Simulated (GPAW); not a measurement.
# A GW run on CuI (Marshite) in GPAW, with inputs changed

Aim: change inputs of a GW run on CuI (Marshite) and see what moves.

Program: GPAW 26.7.0. Level of theory: PBE and many-body steps on it, plane waves. Results are calculated unless marked as measured.

The database entry behind the starting cell differs from later determinations by our own check (about 0.15 % long (mineral sample)), so it need not match the best structure at ambient conditions.

## Step 1: The starting structure

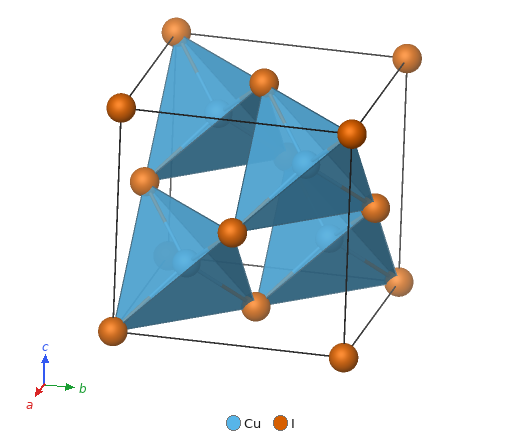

The cell as given, slightly off an axis (copper blue, iodine orange). This picture shows the conventional cell, with its axes. Bonds to atoms that aren't drawn are left out. Some periodic images of atoms are drawn too.

Structure file:

```xyz
2
Lattice="0.0000 3.0315 3.0315 3.0315 0.0000 3.0315 3.0315 3.0315 0.0000" Properties=species:S:1:pos:R:3 pbc="T T T"
Cu    1.5157    1.5157    1.5157
I     0.0000    0.0000    0.0000
```

The cell and positions come from the Crystallography Open Database and are kept as given unless a step says otherwise. Spin-orbit coupling is left out unless a step names it.

## Step 2: Base

This step: GPAW 26.7.0; G0W0 on PBE, plane waves, PAW.

Now the one-shot GW correction: screening in the RPA, then the self-energy of the levels asked for.

Input file run.py:

```python
import json
import numpy as np
from gpaw.mpi import world
from gpaw.response.g0w0 import G0W0

gw = G0W0('full.gpw',
    filename='gw',
    kpts=[0],
    bands=(7, 11),
    ecut=150,
    nbands=232,
    integrate_gamma='WS',
    ppa=True)
gw.calculate()
res = {mode: {k: v for k, v in r.items() if k != 'sigma_eskwn'}
       for mode, r in gw.all_results.items()}

if world.rank == 0:
    with open('result.json', 'w') as f:
        json.dump(res, f, default=lambda x: x.tolist())
```

Started as:

```bash
$ mpirun -n 4 gpaw python run.py
```

Numbers of over 12 decimals in the logs are rounded to 6 here.

Output:

```text
Using integrator: PointIntegrator
FrequencyGridDescriptor(from 0.000+0.000j to 0.000+27.211j eV, 2 points)
Nonperiodic BCs:  [False False False]
Using integrator: PointIntegrator
FrequencyGridDescriptor(from 0.000+0.000j to 0.000+27.211j eV, 2 points)
Nonperiodic BCs:  [False False False]
  ___  _ _ _
 |   || | | |
 | | || | | |
 |__ ||_____|
 |___|

BZ k-points: Symmetries present (total): 24

  [... matrices ...]
64 k-points: 4 x 4 x 4 Monkhorst-Pack grid + [1/8,1/8,1/8]
8 k-points in the irreducible part of the Brillouin zone
       k-points in crystal coordinates                weights
   0:     0.00000000    0.00000000    0.00000000          1/64
   1:     0.25000000    0.25000000    0.00000000          6/64
   2:     0.25000000    0.25000000    0.25000000          8/64
   3:     0.50000000    0.25000000   -0.25000000          6/64
   4:     0.50000000    0.25000000    0.25000000         12/64
   5:     0.50000000    0.50000000    0.00000000          3/64
   6:     0.50000000    0.50000000    0.25000000         24/64
   7:     0.50000000    0.50000000    0.50000000          4/64

Distributing spins, k-points and bands (1 x 1 x 4) over 4 processes
Number of blocks: 1

Quasi particle states:
k-points (IBZ indices): [0]
Band range: (7, 11)
  [... matrices ...]
Computational parameters:
Plane wave cut-off: 150 eV
Number of bands: 232
Coulomb cutoff: None
Broadening: 0.1 eV

fxc modes: GW
Kernel: RPA
Using Godby-Needs plasmon-pole approximation:
  Fitting energy: i*E0, E0 = 1.000 Hartree
Summing all q:

Calculating screened Coulomb potential
No Coulomb truncation
FrequencyGridDescriptor(from 0.000+0.000j to 0.000+27.211j eV, 2 points)
Removing empty qpoint cache files...

Calculating chi0 body with:
    Ground state adapter containing:
    Number of spins: 1
    Number of kpoints: 64
    Number of irreducible kpoints: 8
    Number of completely occupied states: 9
    Number of partially occupied states: 9
    Occupied states memory: 2.145767 M / cpu

    Linear response parametrization:
    q_c: [0.0, 0.0, 0.0]
    Number of frequency points: 2
    Planewave cutoff: 150.0
    Number of bands: 232
    Number of planewaves: 259
    Broadening (eta): 1e-06
    comm.size: 4
    kncomm.size: 4
    blockcomm.size: 1

    Memory estimate of potentially large arrays:
        chi0_wGG: 2.047150 M / cpu
Integrating chi0 body.

Symmetries of q_c:
    Direct symmetries (Uq -> q): 24
    Indirect symmetries (TUq -> q): 24
In total 48 allowed symmetries.

  [... matrices ...]
8 groups of equivalent kpoints. 87.5% reduction.

Integral kind: response function
Integrating chi0 head and wings.

Symmetries of q_c:
    Direct symmetries (Uq -> q): 24
    Indirect symmetries (TUq -> q): 24
In total 48 allowed symmetries.

  [... matrices ...]
8 groups of equivalent kpoints. 87.5% reduction.

Integral kind: response function wings

Calculating chi0 body with:
    Ground state adapter containing:
    Number of spins: 1
    Number of kpoints: 64
    Number of irreducible kpoints: 8
    Number of completely occupied states: 9
    Number of partially occupied states: 9
    Occupied states memory: 2.145767 M / cpu

[... the further q-points ...]

Results:
f:      Occupation numbers
eps:     KS-eigenvalues [eV]
vxc:     KS vxc [eV]
exx:     Exact exchange [eV]
sigma:   Self-energies [eV]
dsigma:  Self-energy derivatives
Z:       Renormalization factors
qp:      QP-energies [eV]

k-point 0 (0): (0.000, 0.000, 0.000)                GW
band       f     eps     vxc     exx   sigma  dsigma       Z      qp
                                                                   GW
   7   1.000   4.474 -30.038 -36.126   5.369  -0.352   0.740   3.943
   8   1.000   4.474 -30.038 -36.126   5.369  -0.352   0.740   3.943
   9   0.000   5.612 -12.444  -8.089  -3.914  -0.232   0.812   5.970
  10   0.000   9.359 -11.141  -6.681  -4.183  -0.243   0.805   9.582
```

Run time: 56 s. Hardware: 4 MPI ranks of Intel Xeon Platinum 8488C (Sapphire Rapids), shared host; peak memory 1.5 GiB; 3.7 min of CPU time.

This step gave:

```
G0W0 gap on the points computed              : 2.027 eV
least direct G0W0 gap on the computed points : 2.027 eV
Z at the valence top                         : 0.7398
Z at the conduction bottom                   : 0.8118
starting gap on the mesh                     : 1.138 eV
k of the valence top                         : 0, 0, 0
k of the conduction bottom                   : 0, 0, 0
```

The gap on the mesh goes from 1.14 eV to 2.03 eV, a correction of +0.89 eV.

## Step 3: Treatment of q = 0

run.py, as its differences from that of step 2:

```diff
@@ -11,3 +11,3 @@
     nbands=232,
-    integrate_gamma='WS',
+    integrate_gamma='reciprocal',
     ppa=True)
```

Started as:

```bash
$ mpirun -n 4 gpaw python run.py
```

Output:

```text
Using integrator: PointIntegrator
FrequencyGridDescriptor(from 0.000+0.000j to 0.000+27.211j eV, 2 points)
Nonperiodic BCs:  [False False False]
Using integrator: PointIntegrator
FrequencyGridDescriptor(from 0.000+0.000j to 0.000+27.211j eV, 2 points)
Nonperiodic BCs:  [False False False]
  ___  _ _ _
 |   || | | |
 | | || | | |
 |__ ||_____|
 |___|

BZ k-points: Symmetries present (total): 24

  [... matrices ...]
64 k-points: 4 x 4 x 4 Monkhorst-Pack grid + [1/8,1/8,1/8]
8 k-points in the irreducible part of the Brillouin zone
       k-points in crystal coordinates                weights
   0:     0.00000000    0.00000000    0.00000000          1/64
   1:     0.25000000    0.25000000    0.00000000          6/64
   2:     0.25000000    0.25000000    0.25000000          8/64
[...]
6:     0.50000000    0.50000000    0.25000000         24/64
   7:     0.50000000    0.50000000    0.50000000          4/64

Distributing spins, k-points and bands (1 x 1 x 4) over 4 processes
Number of blocks: 1

Quasi particle states:
k-points (IBZ indices): [0]
Band range: (7, 11)
  [... matrices ...]
Computational parameters:
Plane wave cut-off: 150 eV
Number of bands: 232
Coulomb cutoff: None
Broadening: 0.1 eV

fxc modes: GW
Kernel: RPA
Using Godby-Needs plasmon-pole approximation:
  Fitting energy: i*E0, E0 = 1.000 Hartree
Summing all q:

Calculating screened Coulomb potential
No Coulomb truncation
FrequencyGridDescriptor(from 0.000+0.000j to 0.000+27.211j eV, 2 points)
Removing empty qpoint cache files...

Calculating chi0 body with:
    Ground state adapter containing:
    Number of spins: 1
    Number of kpoints: 64
    Number of irreducible kpoints: 8
    Number of completely occupied states: 9
    Number of partially occupied states: 9
    Occupied states memory: 2.145767 M / cpu

    Linear response parametrization:
    q_c: [0.0, 0.0, 0.0]
    Number of frequency points: 2
    Planewave cutoff: 150.0
    Number of bands: 232
    Number of planewaves: 259
    Broadening (eta): 1e-06
    comm.size: 4
    kncomm.size: 4
    blockcomm.size: 1

    Memory estimate of potentially large arrays:
        chi0_wGG: 2.047150 M / cpu
Integrating chi0 body.

Symmetries of q_c:
    Direct symmetries (Uq -> q): 24
    Indirect symmetries (TUq -> q): 24
In total 48 allowed symmetries.

  [... matrices ...]
8 groups of equivalent kpoints. 87.5% reduction.

Integral kind: response function
Integrating chi0 head and wings.

Symmetries of q_c:
    Direct symmetries (Uq -> q): 24
    Indirect symmetries (TUq -> q): 24
In total 48 allowed symmetries.

  [... matrices ...]
8 groups of equivalent kpoints. 87.5% reduction.

Integral kind: response function wings

Calculating chi0 body with:
    Ground state adapter containing:
    Number of spins: 1
    Number of kpoints: 64
    Number of irreducible kpoints: 8
    Number of completely occupied states: 9
    Number of partially occupied states: 9
    Occupied states memory: 2.145767 M / cpu

[... the further q-points ...]

Results:
f:      Occupation numbers
eps:     KS-eigenvalues [eV]
vxc:     KS vxc [eV]
exx:     Exact exchange [eV]
sigma:   Self-energies [eV]
dsigma:  Self-energy derivatives
Z:       Renormalization factors
qp:      QP-energies [eV]

k-point 0 (0): (0.000, 0.000, 0.000)                GW
band       f     eps     vxc     exx   sigma  dsigma       Z      qp
                                                                   GW
   7   1.000   4.474 -30.038 -36.126   5.169  -0.339   0.747   3.788
   8   1.000   4.474 -30.038 -36.126   5.169  -0.339   0.747   3.788
   9   0.000   5.612 -12.444  -8.089  -3.747  -0.220   0.820   6.110
  10   0.000   9.359 -11.141  -6.681  -3.977  -0.230   0.813   9.752
```

Elapsed: 56 s, on 4 MPI ranks; peak memory 1.5 GiB.

This step gave:

| Property | Result |
| --- | --- |
| G0W0 gap on the points computed | 2.322 eV |
| least direct G0W0 gap on the computed points | 2.322 eV |
| Z at the valence top | 0.7469 |
| Z at the conduction bottom | 0.8197 |
| starting gap on the mesh | 1.138 eV |
| k of the valence top | 0, 0, 0 |
| k of the conduction bottom | 0, 0, 0 |

Against G0W0 in GPAW (4×4×4 mesh, 232 bands, screening to 150 eV, Godby-Needs plasmon pole), the gap moves by +0.295 eV.

## Step 4: Fit frequency of the plasmon pole

run.py, as its differences from that of step 3:

```diff
@@ -11,4 +11,5 @@
     nbands=232,
-    integrate_gamma='reciprocal',
-    ppa=True)
+    integrate_gamma='WS',
+    ppa=True,
+    E0=5.0)
 gw.calculate()
```

Started as:

```bash
$ mpirun -n 4 gpaw python run.py
```

Output:

```text
Using integrator: PointIntegrator
FrequencyGridDescriptor(from 0.000+0.000j to 0.000+5.000j eV, 2 points)
Nonperiodic BCs:  [False False False]
Using integrator: PointIntegrator
FrequencyGridDescriptor(from 0.000+0.000j to 0.000+5.000j eV, 2 points)
Nonperiodic BCs:  [False False False]
  ___  _ _ _
 |   || | | |
 | | || | | |
 |__ ||_____|
 |___|

BZ k-points: Symmetries present (total): 24

  [... matrices ...]
64 k-points: 4 x 4 x 4 Monkhorst-Pack grid + [1/8,1/8,1/8]
8 k-points in the irreducible part of the Brillouin zone
[...]
Results:
f:      Occupation numbers
eps:     KS-eigenvalues [eV]
vxc:     KS vxc [eV]
exx:     Exact exchange [eV]
sigma:   Self-energies [eV]
dsigma:  Self-energy derivatives
Z:       Renormalization factors
qp:      QP-energies [eV]

k-point 0 (0): (0.000, 0.000, 0.000)                GW
band       f     eps     vxc     exx   sigma  dsigma       Z      qp
                                                                   GW
   7   1.000   4.474 -30.038 -36.126   5.535  -0.488   0.672   4.103
   8   1.000   4.474 -30.038 -36.126   5.535  -0.488   0.672   4.103
   9   0.000   5.612 -12.444  -8.089  -3.574  -0.290   0.775   6.217
  10   0.000   9.359 -11.141  -6.681  -3.909  -0.309   0.764   9.780
```

Wall time 55 s (4 MPI ranks); peak memory 1.4 GiB.

This step gave:

```yaml
g0w0_gap_on_the_points_computed: 2.114 eV
least_direct_g0w0_gap_on_the_computed_points: 2.114 eV
starting_gap_on_the_mesh: 1.138 eV
k_of_the_valence_top: 0, 0, 0
k_of_the_conduction_bottom: 0, 0, 0
```

Against G0W0 in GPAW (4×4×4 mesh, 232 bands, screening to 150 eV, Godby-Needs plasmon pole), the gap moves by +0.087 eV.

## Step 5: Fewer bands

run.py, as its differences from that of step 4:

```diff
@@ -10,6 +10,5 @@
     ecut=150,
-    nbands=232,
+    nbands=19,
     integrate_gamma='WS',
-    ppa=True,
-    E0=5.0)
+    ppa=True)
 gw.calculate()
```

Started as:

```bash
$ mpirun -n 4 gpaw python run.py
```

Output:

```text
Using integrator: PointIntegrator
FrequencyGridDescriptor(from 0.000+0.000j to 0.000+27.211j eV, 2 points)
Nonperiodic BCs:  [False False False]
Using integrator: PointIntegrator
FrequencyGridDescriptor(from 0.000+0.000j to 0.000+27.211j eV, 2 points)
Nonperiodic BCs:  [False False False]
  ___  _ _ _
 |   || | | |
 | | || | | |
 |__ ||_____|
 |___|

BZ k-points: Symmetries present (total): 24

  [... matrices ...]
64 k-points: 4 x 4 x 4 Monkhorst-Pack grid + [1/8,1/8,1/8]
8 k-points in the irreducible part of the Brillouin zone
       k-points in crystal coordinates                weights
   0:     0.00000000    0.00000000    0.00000000          1/64
   1:     0.25000000    0.25000000    0.00000000          6/64
   2:     0.25000000    0.25000000    0.25000000          8/64
[...]
6:     0.50000000    0.50000000    0.25000000         24/64
   7:     0.50000000    0.50000000    0.50000000          4/64

Distributing spins, k-points and bands (1 x 1 x 4) over 4 processes
Number of blocks: 1

Quasi particle states:
k-points (IBZ indices): [0]
Band range: (7, 11)
  [... matrices ...]
Computational parameters:
Plane wave cut-off: 150 eV
Number of bands: 19
Coulomb cutoff: None
Broadening: 0.1 eV

fxc modes: GW
Kernel: RPA
Using Godby-Needs plasmon-pole approximation:
  Fitting energy: i*E0, E0 = 1.000 Hartree
Summing all q:

Calculating screened Coulomb potential
No Coulomb truncation
FrequencyGridDescriptor(from 0.000+0.000j to 0.000+27.211j eV, 2 points)
Removing empty qpoint cache files...

Calculating chi0 body with:
    Ground state adapter containing:
    Number of spins: 1
    Number of kpoints: 64
    Number of irreducible kpoints: 8
    Number of completely occupied states: 9
    Number of partially occupied states: 9
    Occupied states memory: 2.145767 M / cpu

    Linear response parametrization:
    q_c: [0.0, 0.0, 0.0]
    Number of frequency points: 2
    Planewave cutoff: 150.0
    Number of bands: 19
    Number of planewaves: 259
    Broadening (eta): 1e-06
    comm.size: 4
    kncomm.size: 4
    blockcomm.size: 1

    Memory estimate of potentially large arrays:
        chi0_wGG: 2.047150 M / cpu
Integrating chi0 body.

Symmetries of q_c:
    Direct symmetries (Uq -> q): 24
    Indirect symmetries (TUq -> q): 24
In total 48 allowed symmetries.

  [... matrices ...]
8 groups of equivalent kpoints. 87.5% reduction.

Integral kind: response function
Integrating chi0 head and wings.

Symmetries of q_c:
    Direct symmetries (Uq -> q): 24
    Indirect symmetries (TUq -> q): 24
In total 48 allowed symmetries.

  [... matrices ...]
8 groups of equivalent kpoints. 87.5% reduction.

Integral kind: response function wings

Calculating chi0 body with:
    Ground state adapter containing:
    Number of spins: 1
    Number of kpoints: 64
    Number of irreducible kpoints: 8
    Number of completely occupied states: 9
    Number of partially occupied states: 9
    Occupied states memory: 2.145767 M / cpu

[... the further q-points ...]

Results:
f:      Occupation numbers
eps:     KS-eigenvalues [eV]
vxc:     KS vxc [eV]
exx:     Exact exchange [eV]
sigma:   Self-energies [eV]
dsigma:  Self-energy derivatives
Z:       Renormalization factors
qp:      QP-energies [eV]

k-point 0 (0): (0.000, 0.000, 0.000)                GW
band       f     eps     vxc     exx   sigma  dsigma       Z      qp
                                                                   GW
   7   1.000   4.474 -30.038 -36.126   6.017  -0.403   0.713   4.424
   8   1.000   4.474 -30.038 -36.126   6.017  -0.403   0.713   4.424
   9   0.000   5.612 -12.444  -8.089  -2.741  -0.223   0.818   6.932
  10   0.000   9.359 -11.141  -6.681  -2.740  -0.228   0.815  10.760
```

It took 9.8 s on 4 MPI ranks; peak memory 1.1 GiB; 39 s of CPU time.

This step gave:

```
G0W0 gap on the points computed              : 2.508 eV
least direct G0W0 gap on the computed points : 2.508 eV
Z at the valence top                         : 0.7125
Z at the conduction bottom                   : 0.8179
starting gap on the mesh                     : 1.138 eV
k of the valence top                         : 0, 0, 0
k of the conduction bottom                   : 0, 0, 0
```

## Step 6: Low response cutoff

run.py, as its differences from that of step 5:

```diff
@@ -9,4 +9,4 @@
     bands=(7, 11),
-    ecut=150,
-    nbands=19,
+    ecut=20,
+    nbands=232,
     integrate_gamma='WS',
```

Started as:

```bash
$ mpirun -n 4 gpaw python run.py
```

Output:

```text
Using integrator: PointIntegrator
FrequencyGridDescriptor(from 0.000+0.000j to 0.000+27.211j eV, 2 points)
Nonperiodic BCs:  [False False False]
Using integrator: PointIntegrator
FrequencyGridDescriptor(from 0.000+0.000j to 0.000+27.211j eV, 2 points)
Nonperiodic BCs:  [False False False]
  ___  _ _ _
 |   || | | |
 | | || | | |
 |__ ||_____|
 |___|

BZ k-points: Symmetries present (total): 24

  [... matrices ...]
64 k-points: 4 x 4 x 4 Monkhorst-Pack grid + [1/8,1/8,1/8]
8 k-points in the irreducible part of the Brillouin zone
       k-points in crystal coordinates                weights
   0:     0.00000000    0.00000000    0.00000000          1/64
   1:     0.25000000    0.25000000    0.00000000          6/64
   2:     0.25000000    0.25000000    0.25000000          8/64
[...]
6:     0.50000000    0.50000000    0.25000000         24/64
   7:     0.50000000    0.50000000    0.50000000          4/64

Distributing spins, k-points and bands (1 x 1 x 4) over 4 processes
Number of blocks: 1

Quasi particle states:
k-points (IBZ indices): [0]
Band range: (7, 11)
  [... matrices ...]
Computational parameters:
Plane wave cut-off: 20 eV
Number of bands: 232
Coulomb cutoff: None
Broadening: 0.1 eV

fxc modes: GW
Kernel: RPA
Using Godby-Needs plasmon-pole approximation:
  Fitting energy: i*E0, E0 = 1.000 Hartree
Summing all q:

Calculating screened Coulomb potential
No Coulomb truncation
FrequencyGridDescriptor(from 0.000+0.000j to 0.000+27.211j eV, 2 points)
Removing empty qpoint cache files...

Calculating chi0 body with:
    Ground state adapter containing:
    Number of spins: 1
    Number of kpoints: 64
    Number of irreducible kpoints: 8
    Number of completely occupied states: 9
    Number of partially occupied states: 9
    Occupied states memory: 2.145767 M / cpu

    Linear response parametrization:
    q_c: [0.0, 0.0, 0.0]
    Number of frequency points: 2
    Planewave cutoff: 20.0
    Number of bands: 232
    Number of planewaves: 15
    Broadening (eta): 1e-06
    comm.size: 4
    kncomm.size: 4
    blockcomm.size: 1

    Memory estimate of potentially large arrays:
        chi0_wGG: 0.00686646 M / cpu
Integrating chi0 body.

Symmetries of q_c:
    Direct symmetries (Uq -> q): 24
    Indirect symmetries (TUq -> q): 24
In total 48 allowed symmetries.

  [... matrices ...]
8 groups of equivalent kpoints. 87.5% reduction.

Integral kind: response function
Integrating chi0 head and wings.

Symmetries of q_c:
    Direct symmetries (Uq -> q): 24
    Indirect symmetries (TUq -> q): 24
In total 48 allowed symmetries.

  [... matrices ...]
8 groups of equivalent kpoints. 87.5% reduction.

Integral kind: response function wings

Calculating chi0 body with:
    Ground state adapter containing:
    Number of spins: 1
    Number of kpoints: 64
    Number of irreducible kpoints: 8
    Number of completely occupied states: 9
    Number of partially occupied states: 9
    Occupied states memory: 2.145767 M / cpu

[... the further q-points ...]

Results:
f:      Occupation numbers
eps:     KS-eigenvalues [eV]
vxc:     KS vxc [eV]
exx:     Exact exchange [eV]
sigma:   Self-energies [eV]
dsigma:  Self-energy derivatives
Z:       Renormalization factors
qp:      QP-energies [eV]

k-point 0 (0): (0.000, 0.000, 0.000)                GW
band       f     eps     vxc     exx   sigma  dsigma       Z      qp
                                                                   GW
   7   1.000   4.474 -30.038 -36.126   3.820  -0.266   0.790   2.683
   8   1.000   4.474 -30.038 -36.126   3.820  -0.266   0.790   2.683
   9   0.000   5.612 -12.444  -8.089  -3.512  -0.219   0.821   6.304
  10   0.000   9.359 -11.141  -6.681  -3.607  -0.228   0.815  10.053
```

Wall time 29 s (4 MPI ranks); peak memory 1.4 GiB.

This step gave:

| Property | Result |
| --- | --- |
| G0W0 gap on the points computed | 3.620 eV |
| least direct G0W0 gap on the computed points | 3.620 eV |
| Z at the valence top | 0.7898 |
| Z at the conduction bottom | 0.8206 |
| starting gap on the mesh | 1.138 eV |
| k of the valence top | 0, 0, 0 |
| k of the conduction bottom | 0, 0, 0 |

[end of part 1 of 2]

[Paths, hosts, dates, memory and timing lines, banners, echoed tables and standing remarks are left out of the program output.]

[Logs are printed without paths, hosts, clocks, repeated set-up lines and the standing remarks that a program may print on its own settings, such as how far it seeks lower states.]

[Runs of the session that timed out or met a known fault of the program may be left out.]

[Hosts, paths, dates, database ids (printed as entryN), source tags and the programs' standing remarks are cut or masked in the printed files.]
